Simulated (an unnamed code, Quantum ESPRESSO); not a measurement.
# KBr (Pm-3m): converging a phonon run, part 2 of 5

Wanted: convergence of the phonon frequencies of KBr (Pm-3m).

Quantum ESPRESSO 7.5; DFT LDA, scalar-relativistic, plane waves, PseudoDojo norm-conserving pseudopotentials.

So far. Step 2 (A probe with smearing): A gap of 3.5 eV opens on this mesh, so the crystal is taken as an insulator; the start stands at -2.6 GPa. Step 4 (Self-consistent run for the response): The cell stands at -0.0060 GPa, close enough for phonons. The relaxed cell has a = 3.827 Å (conventional setting).

### 5. Linear response at Γ

At q = 0 one unit cell holds all displacements; symmetry groups them into irreducible representations that are solved one by one. The response to a field gives ε∞ and the Born charges, which polar modes need.

ph.in

```
phonons
 &inputph
    prefix='x',
    outdir='./tmp',
    fildyn='g.dyn',
    tr2_ph=1.0d-18,
    epsil=.true.,
 /
0.000000000 0.000000000 0.000000000
```

Command:

```console
> OMP_NUM_THREADS=1 mpirun -n 4 ph.x -nk 4 -in ph.in > ph.out
```

Output:

```text
[banners, grids, parts of the stress and lines that vanish by symmetry left out]
[banner, memory and clock lines left out]
Program PHONON v.7.5

     ./tmp/x.save/

     IMPORTANT: XC functional enforced from input :
     Exchange-correlation= PW
                           (   1   4   0   0   0   0   0)
     Any further DFT definition will be discarded
     Please, verify this is what you really want

     G-vector sticks info

     Reading collected, re-writing distributed wavefunctions in ./tmp/

     Number and degeneracy of irreps per q-point
       N         xq(1)         xq(2)         xq(3)   N irreps
       1   0.000000000   0.000000000   0.000000000       2
        3   3

     Calculation of q =    0.0000000   0.0000000   0.0000000

     phonons

     bravais-lattice index     =            1
     lattice parameter (alat)  =       7.2326  a.u.
     unit-cell volume          =     378.3406 (a.u.)^3
     number of atoms/cell      =            2
     number of atomic types    =            2
     kinetic-energy cut-off    =      72.0000  Ry
     charge density cut-off    =     288.0000  Ry
     convergence threshold     =      1.0E-18
     beta                      =       0.7000
     number of iterations used =            4
     Exchange-correlation= PW
                           (   1   4   0   0   0   0   0)

     celldm(1)=    7.23260  celldm(2)=    0.00000  celldm(3)=    0.00000
     celldm(4)=    0.00000  celldm(5)=    0.00000  celldm(6)=    0.00000

     crystal axes: (cart. coord. in units of alat)
               a(1) = (  1.0000  0.0000  0.0000 )
               a(2) = (  0.0000  1.0000  0.0000 )
               a(3) = (  0.0000  0.0000  1.0000 )

     reciprocal axes: (cart. coord. in units 2 pi/alat)
               b(1) = (  1.0000  0.0000  0.0000 )
               b(2) = (  0.0000  1.0000  0.0000 )
               b(3) = (  0.0000  0.0000  1.0000 )

     Atoms inside the unit cell:

     Cartesian axes

     site n.  atom      mass           positions (alat units)
        1  K      39.0983   tau(    1) = (    0.00000    0.00000    0.00000  )
        2  Br     79.9040   tau(    2) = (    0.50000    0.50000    0.50000  )

     Computing dynamical matrix for
                    q = (   0.0000000   0.0000000   0.0000000 )

     49 Sym.Ops. (with q -> -q+G )

     G cutoff =  381.6114  (  31343 G-vectors)     FFT grid: ( 40, 40, 40)
     number of k points=    20
                       cart. coord. in units 2pi/alat
        k(    1) = (   0.0000000   0.0000000   0.0000000), wk =   0.0092593
        k(    2) = (   0.0000000   0.0000000   0.1666667), wk =   0.0555556
        k(    3) = (   0.0000000   0.0000000   0.3333333), wk =   0.0555556
        [... further k-points left out ...]

     PseudoPot. # 1 for K  read from file:
     ./pseudo/K.upf
     Pseudo is Norm-conserving + core correction, Zval =  9.0
     Using radial grid of 2170 points,  6 beta functions with:
                l(1) =   0
                l(2) =   0
                l(3) =   1
                l(4) =   1
                l(5) =   2
                l(6) =   2

     PseudoPot. # 2 for Br read from file:
     ./pseudo/Br.upf
     Pseudo is Norm-conserving + core correction, Zval =  7.0
     Using radial grid of 1084 points,  6 beta functions with:
                l(1) =   0
                l(2) =   0
                l(3) =   1
                l(4) =   1
                l(5) =   2
                l(6) =   2

     Mode symmetry, O_h (m-3m)  point group:

     Electric field:
     Dielectric constant
     Born effective charges as d Force / d E

     Atomic displacements:
     There are    2 irreducible representations

     Representation     1      3 modes -  To be done

     Representation     2      3 modes -  To be done

     Alpha used in Ewald sum =   2.8000

     Electric Fields Calculation

      thresh= 1.000E-02 alpha_mix =  0.700 |ddv_scf|^2 =  1.797E-07

      thresh= 4.239E-05 alpha_mix =  0.700 |ddv_scf|^2 =  1.580E-08

      thresh= 1.257E-05 alpha_mix =  0.700 |ddv_scf|^2 =  1.036E-10

      thresh= 1.018E-06 alpha_mix =  0.700 |ddv_scf|^2 =  1.457E-11

      thresh= 3.817E-07 alpha_mix =  0.700 |ddv_scf|^2 =  2.950E-13

      thresh= 5.431E-08 alpha_mix =  0.700 |ddv_scf|^2 =  1.310E-15

      thresh= 3.619E-09 alpha_mix =  0.700 |ddv_scf|^2 =  7.923E-17

      thresh= 8.901E-10 alpha_mix =  0.700 |ddv_scf|^2 =  5.265E-20

     End of electric fields calculation

          Dielectric constant in cartesian axis

          (       3.152470136       0.000000000       0.000000000 )
          (       0.000000000       3.152470136       0.000000000 )
          (       0.000000000       0.000000000       3.152470136 )

          Effective charges (d Force / dE) in cartesian axis without acoustic sum rule applied (asr)

           atom    1  K     Mean Z*:        1.19415
      Ex  (        1.19415        0.00000        0.00000 )
      Ey  (        0.00000        1.19415        0.00000 )
      Ez  (        0.00000        0.00000        1.19415 )
           atom    2  Br    Mean Z*:       -1.20386
      Ex  (       -1.20386        0.00000        0.00000 )
      Ey  (        0.00000       -1.20386        0.00000 )
      Ez  (        0.00000        0.00000       -1.20386 )

          Effective charges Sum: Mean:       -0.00971
             -0.00971        0.00000        0.00000
              0.00000       -0.00971        0.00000
              0.00000        0.00000       -0.00971

          Effective charges (d Force / dE) in cartesian axis with asr applied:
           atom    1  K     Mean Z*:        1.19900
      E*x (        1.19900        0.00000        0.00000 )
      E*y (        0.00000        1.19900        0.00000 )
      E*z (        0.00000        0.00000        1.19900 )
           atom    2  Br    Mean Z*:       -1.19900
      E*x (       -1.19900        0.00000        0.00000 )
      E*y (        0.00000       -1.19900        0.00000 )
      E*z (        0.00000        0.00000       -1.19900 )

     Representation #   1 modes #   1   2   3

     Self-consistent Calculation

      thresh= 1.000E-02 alpha_mix =  0.700 |ddv_scf|^2 =  2.109E-07

      thresh= 4.593E-05 alpha_mix =  0.700 |ddv_scf|^2 =  2.624E-08

      thresh= 1.620E-05 alpha_mix =  0.700 |ddv_scf|^2 =  3.445E-10

      thresh= 1.856E-06 alpha_mix =  0.700 |ddv_scf|^2 =  2.036E-11

      thresh= 4.512E-07 alpha_mix =  0.700 |ddv_scf|^2 =  5.121E-13

      thresh= 7.156E-08 alpha_mix =  0.700 |ddv_scf|^2 =  6.116E-16

[...]
End of self-consistent calculation

     Convergence has been achieved

     Representation #   2 modes #   4   5   6

     Self-consistent Calculation

[...]
thresh= 9.135E-05 alpha_mix =  0.700 |ddv_scf|^2 =  1.583E-07

      thresh= 3.979E-05 alpha_mix =  0.700 |ddv_scf|^2 =  9.884E-10

      thresh= 3.144E-06 alpha_mix =  0.700 |ddv_scf|^2 =  2.633E-11

      thresh= 5.132E-07 alpha_mix =  0.700 |ddv_scf|^2 =  6.786E-13

      thresh= 8.238E-08 alpha_mix =  0.700 |ddv_scf|^2 =  1.746E-15

      thresh= 4.179E-09 alpha_mix =  0.700 |ddv_scf|^2 =  5.593E-17

      thresh= 7.479E-10 alpha_mix =  0.700 |ddv_scf|^2 =  2.963E-20

     End of self-consistent calculation

     Convergence has been achieved

     Number of q in the star =    1
     List of q in the star:
          1   0.000000000   0.000000000   0.000000000

          Dielectric constant in cartesian axis

          (       3.152470136       0.000000000       0.000000000 )
          (       0.000000000       3.152470136       0.000000000 )
          (       0.000000000       0.000000000       3.152470136 )

          Effective charges (d Force / dE) in cartesian axis without acoustic sum rule applied (asr)

           atom    1  K     Mean Z*:        1.19415
      Ex  (        1.19415        0.00000        0.00000 )
      Ey  (        0.00000        1.19415        0.00000 )
      Ez  (        0.00000        0.00000        1.19415 )
           atom    2  Br    Mean Z*:       -1.20386
      Ex  (       -1.20386        0.00000        0.00000 )
      Ey  (        0.00000       -1.20386        0.00000 )
      Ez  (        0.00000        0.00000       -1.20386 )

          Effective charges Sum: Mean:       -0.00971
             -0.00971        0.00000        0.00000
              0.00000       -0.00971        0.00000
              0.00000        0.00000       -0.00971

          Effective charges (d Force / dE) in cartesian axis with asr applied:
           atom    1  K     Mean Z*:        1.19900
      E*x (        1.19900        0.00000        0.00000 )
      E*y (        0.00000        1.19900        0.00000 )
      E*z (        0.00000        0.00000        1.19900 )
           atom    2  Br    Mean Z*:       -1.19900
      E*x (       -1.19900        0.00000        0.00000 )
      E*y (        0.00000       -1.19900        0.00000 )
      E*z (        0.00000        0.00000       -1.19900 )

     Diagonalizing the dynamical matrix

     q = (    0.000000000   0.000000000   0.000000000 )

 **************************************************************************
     freq (    1) =      -0.023714 [THz] =      -0.791003 [cm-1]
     freq (    2) =      -0.023714 [THz] =      -0.791003 [cm-1]
     freq (    3) =      -0.023714 [THz] =      -0.791003 [cm-1]
     freq (    4) =       3.180880 [THz] =     106.102724 [cm-1]
     freq (    5) =       3.180880 [THz] =     106.102724 [cm-1]
     freq (    6) =       3.180880 [THz] =     106.102724 [cm-1]
 **************************************************************************

     Mode symmetry, O_h (m-3m)  point group:

     freq (   1-   3) =         -0.8  [cm-1]   --> T_1u G_15  G_4- I
     freq (   4-   6) =        106.1  [cm-1]   --> T_1u G_15  G_4- I
```

This step gave:

```
miss of the charge sum rule                                       : 0.009710 e
largest acoustic frequency at the zone centre before the sum rule : -0.79 cm⁻¹
highest optical zone-centre mode (no LO-TO term)                  : 106.1 cm⁻¹
lowest optical zone-centre mode                                   : 106.1 cm⁻¹
mean high-frequency dielectric constant                           : 3.152
largest Born charge in size (third of the trace)                  : 1.204 e
```

Born charge (rows field, columns displacement), before the sum rule (e), principal values of the symmetric part by kind of site:

```
atom  atoms with these values    low  middle   high   mean
  K1                        1   1.19    1.19   1.19   1.19
 Br2                        1  -1.20   -1.20  -1.20  -1.20
```

In full for Br2:

```
-1.20  0.00  0.00
 0.00 -1.20  0.00
 0.00  0.00 -1.20
```

High-frequency dielectric tensor:

```
3.15 0.00 0.00
0.00 3.15 0.00
0.00 0.00 3.15
```

The acoustic modes at Γ come out as far as 0.8 cm⁻¹ from zero, where they should vanish, a small numerical error; the Born charges miss their sum rule by 0.0097 e, which is good.

### 6. Modes with the sum rule

A rigid shift of the crystal must cost nothing, but grids and finite bases break this; the acoustic sum rule is imposed before the matrix is diagonalised again. With Born charges the intensities follow, and the static dielectric tensor.

dynmat.in

```
 &input
    fildyn='g.dyn',
    asr='simple',
    fileig='dynmat.eig',
    lperm=.true.,
 /
```

Command:

```console
> dynmat.x -in dynmat.in > dynmat.out
```

Output:

```text
[banner, memory and clock lines left out]
Program DYNMAT v.7.5

     Reading Dynamical Matrix from file g.dyn
     ...Force constants read
     ...epsilon and Z* read
     A direction for q was not specified:TO-LO splitting will be absent

     Polarizability (A^3 units)
     multiply by 0.582245 for Clausius-Mossotti correction
         9.603148    0.000000    0.000000
         0.000000    9.603148    0.000000
         0.000000    0.000000    9.603148

     IR activities are in (D/A)^2/amu units

# mode   [cm-1]    [THz]      IR
    1     -0.00   -0.0000    0.0000
    2     -0.00   -0.0000    0.0000
    3      0.00    0.0000    0.0000
    4    106.11    3.1810    1.2634
    5    106.11    3.1810    1.2634
    6    106.11    3.1810    1.2634

Electronic dielectric permittivity tensor (relative, adimensional)
         3.152470    0.000000    0.000000
         0.000000    3.152470    0.000000
         0.000000    0.000000    3.152470

 ... with zone-center polar mode contributions
         7.421349    0.000000   -0.000000
         0.000000    7.421349    0.000000
        -0.000000    0.000000    7.421349
```

Numbers from this step:

| Property | Result |
| --- | --- |
| mean static dielectric constant | 7.421 |

Unit eigenvectors of the mass-weighted matrix after the sum rule; no LO-TO term. Modes at Γ, with each element's share of the kinetic energy:

| mode | frequency (cm⁻¹) | symmetry | K % | Br % |
| --- | --- | --- | --- | --- |
| 1 | 0.0 | acoustic | 33 | 67 |
| 2 | 0.0 | acoustic | 33 | 67 |
| 3 | 0.0 | acoustic | 33 | 67 |
| 4 | 106.1 | T1u | 67 | 33 |
| 5 | 106.1 | T1u | 67 | 33 |
| 6 | 106.1 | T1u | 67 | 33 |

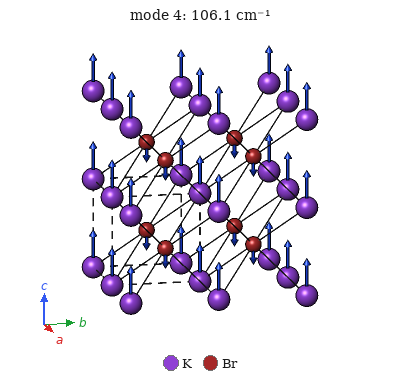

Displacement patterns of mode 4 at Γ; arrows are exaggerated. 2×2×2 cells are drawn. Some periodic images of atoms are drawn too.

Degenerate modes summed, no LO-TO term. Lines of the infrared spectrum (strongest = 100):

```csv
position (cm⁻¹),lines merged,label,"IR intensity, relative"
106,3,T1u,100
```

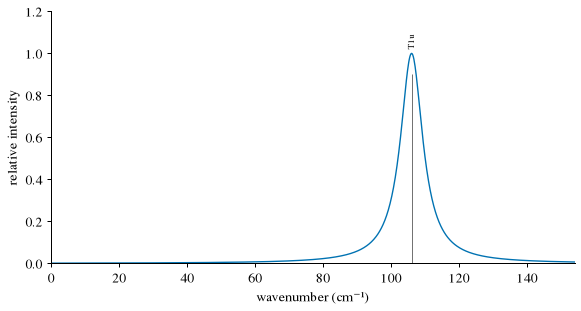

The infrared spectrum, broadened with Lorentzians of width 8 cm⁻¹; bars mark the lines.

Static dielectric tensor (ions relaxed, fixed cell):

```
7.42 0.00 0.00
0.00 7.42 0.00
0.00 0.00 7.42
```

The rule moves no optical mode by more than 0.1 cm⁻¹.

### 7. Modes along a direction of q (1 0 0)

A longitudinal polar mode sets up a macroscopic field that stiffens it; the term hangs on the direction from which q goes to zero.

dynmat.in

```
 &input
    fildyn='g.dyn',
    asr='simple',
    fileig='dynmat.eig',
    q(1)=1.0,
    q(2)=0.0,
    q(3)=0.0,
 /
```

Command:

```console
> dynmat.x -in dynmat.in > dynmat.out
```

Output:

```text
[banner, memory and clock lines left out]
Program DYNMAT v.7.5

     Reading Dynamical Matrix from file g.dyn
     ...Force constants read
     ...epsilon and Z* read

     Polarizability (A^3 units)
     multiply by 0.582245 for Clausius-Mossotti correction
         9.603148    0.000000    0.000000
         0.000000    9.603148    0.000000
         0.000000    0.000000    9.603148

     IR activities are in (D/A)^2/amu units

# mode   [cm-1]    [THz]      IR
    1     -0.00   -0.0000    0.0000
    2     -0.00   -0.0000    0.0000
    3     -0.00   -0.0000    0.0000
    4    106.11    3.1810    1.2634
    5    106.11    3.1810    1.2634
    6    162.80    4.8807    1.2634
```

This step gave:

| Item | Value |
| --- | --- |
| highest mode moved by the LO-TO term | 162.8 cm⁻¹ |

Zone-centre frequencies as printed; negative means imaginary. Modes:

| mode | frequency (cm⁻¹) |
| --- | --- |
| 1 | 0 |
| 2 | 0 |
| 3 | 0 |
| 4 | 106.1 |
| 5 | 106.1 |
| 6 | 162.8 |

The field moves one mode, from 106 to 163 cm⁻¹; the others stay.

### 8. Self-consistent run for the response, cutoff 25 Ry

Energy, stress and frequencies converge at unlike rates, so the cutoff is scanned on the frequencies themselves.

scf.in

```
 &control
    calculation='scf',
    prefix='x',
    outdir='./tmp',
    pseudo_dir='./pseudo',
    tprnfor=.true.,
    tstress=.true.,
 /
 &system
    ibrav=1,
    celldm(1)=7.23259792,
    nat=2,
    ntyp=2,
    ecutwfc=25.0,
    occupations='fixed',
    nbnd=10,
 /
 &electrons
    conv_thr=1.0d-12,
    mixing_beta=0.7,
    electron_maxstep=100,
 /
ATOMIC_SPECIES
 K      39.0983  K.upf
 Br     79.9040  Br.upf
ATOMIC_POSITIONS crystal
 K      0.000000000   0.000000000   0.000000000
 Br     0.500000000   0.500000000   0.500000000
K_POINTS automatic
 6 6 6 0 0 0
```

Command:

```console
> OMP_NUM_THREADS=1 mpirun -n 4 pw.x -nk 4 -in scf.in > scf.out
```

Output:

```text
[banners, grids, parts of the stress and lines that vanish by symmetry left out]
[banner, memory and clock lines left out]
Program PWSCF v.7.5

[...]
kinetic-energy cutoff     =      25.0000  Ry
     charge density cutoff     =     100.0000  Ry
     scf convergence threshold =      1.0E-12
[...]
Exchange-correlation= SLA  PW   NOGX NOGC
                           (   1   4   0   0   0   0   0)
[...]
48 Sym. Ops., with inversion, found
[...]
number of k points=    20
[...]
End of self-consistent calculation
[...]
highest occupied, lowest unoccupied level (ev):     3.5665    7.7649
!    total energy              =     -91.44949880 Ry
[...]
convergence has been achieved in   9 iterations
[...]
atom    1 type  1   force =     0.00000000    0.00000000    0.00000000
     atom    2 type  2   force =     0.00000000    0.00000000    0.00000000
     Total force =     0.000000     Total SCF correction =     0.000000
[...]
total   stress  (Ry/bohr**3)                   (kbar)     P=     -196.52
[...]
XML data file, charge density, pseudopotentials, collected wavefunctions
```

### 9. Zone-centre response, cutoff 25 Ry

It starts from a fresh copy of the ground state of step 8.

ph.in, as its differences from that of step 5:

```diff
@@ -4,3 +4,3 @@
     outdir='./tmp',
-    fildyn='g.dyn',
+    fildyn='s.dyn',
     tr2_ph=1.0d-18,
```

Command:

```console
> OMP_NUM_THREADS=1 mpirun -n 4 ph.x -nk 4 -in ph.in > ph.out
```

Output:

```text
[banners, grids, parts of the stress and lines that vanish by symmetry left out]
[banner, memory and clock lines left out]
Program PHONON v.7.5

[...]
Exchange-correlation= PW
                           (   1   4   0   0   0   0   0)
[...]
kinetic-energy cut-off    =      25.0000  Ry
     charge density cut-off    =     100.0000  Ry
     convergence threshold     =      1.0E-18
[...]
Exchange-correlation= PW
                           (   1   4   0   0   0   0   0)
[...]
q = (   0.0000000   0.0000000   0.0000000 )
     49 Sym.Ops. (with q -> -q+G )
     G cutoff =  132.5040  (   6403 G-vectors)     FFT grid: ( 24, 24, 24)
     number of k points=    20
[...]
Mode symmetry, O_h (m-3m)  point group:
[...]
Dielectric constant
[...]
End of electric fields calculation
          Dielectric constant in cartesian axis
          (       3.085629523       0.000000000       0.000000000 )
[...]
Ey  (        0.00000        1.23369        0.00000 )
      Ez  (        0.00000        0.00000        1.23369 )
           atom    2  Br    Mean Z*:       -1.18436
      Ex  (       -1.18436        0.00000        0.00000 )
      Ey  (        0.00000       -1.18436        0.00000 )
      Ez  (        0.00000        0.00000       -1.18436 )
          Effective charges Sum: Mean:        0.04933
[...]
Effective charges (d Force / dE) in cartesian axis with asr applied:
           atom    1  K     Mean Z*:        1.20903
[...]
atom    2  Br    Mean Z*:       -1.20903
[...]
q = (    0.000000000   0.000000000   0.000000000 )
[...]
freq (    1) =       0.123097 [THz] =       4.106075 [cm-1]
     freq (    2) =       0.123097 [THz] =       4.106075 [cm-1]
     freq (    3) =       0.123097 [THz] =       4.106075 [cm-1]
     freq (    4) =       3.375932 [THz] =     112.608975 [cm-1]
     freq (    5) =       3.375932 [THz] =     112.608975 [cm-1]
     freq (    6) =       3.375932 [THz] =     112.608975 [cm-1]
[...]
Mode symmetry, O_h (m-3m)  point group:
     freq (   1-   3) =          4.1  [cm-1]   --> T_1u G_15  G_4- I
     freq (   4-   6) =        112.6  [cm-1]   --> T_1u G_15  G_4- I
```

### 10. Ground state, cutoff 36 Ry

scf.in, as its differences from that of step 8:

```diff
@@ -13,3 +13,3 @@
     ntyp=2,
-    ecutwfc=25.0,
+    ecutwfc=36.0,
     occupations='fixed',
```

Command:

```console
> OMP_NUM_THREADS=1 mpirun -n 4 pw.x -nk 4 -in scf.in > scf.out
```

Output:

```text
[banners, grids, parts of the stress and lines that vanish by symmetry left out]
[banner, memory and clock lines left out]
Program PWSCF v.7.5

[...]
kinetic-energy cutoff     =      36.0000  Ry
     charge density cutoff     =     144.0000  Ry
     scf convergence threshold =      1.0E-12
[...]
Exchange-correlation= SLA  PW   NOGX NOGC
                           (   1   4   0   0   0   0   0)
[...]
48 Sym. Ops., with inversion, found
[...]
number of k points=    20
[...]
End of self-consistent calculation
[...]
highest occupied, lowest unoccupied level (ev):     3.5296    7.5923
!    total energy              =     -91.61884629 Ry
[...]
convergence has been achieved in  10 iterations
[...]
atom    1 type  1   force =     0.00000000    0.00000000    0.00000000
     atom    2 type  2   force =     0.00000000    0.00000000    0.00000000
     Total force =     0.000000     Total SCF correction =     0.000000
[...]
total   stress  (Ry/bohr**3)                   (kbar)     P=      -60.17
[...]
XML data file, charge density, pseudopotentials, collected wavefunctions
```

(Continued in part 3 of 5.)

[Host names and launcher messages were left out of these logs when they were recorded.]

[Logs are printed without paths, hosts, clocks, repeated set-up lines and the standing remarks that a program may print on its own settings, such as how far it seeks lower states.]

[Hosts, paths, dates, database ids (printed as entryN), source tags and the programs' standing remarks are cut or masked in the printed files.]
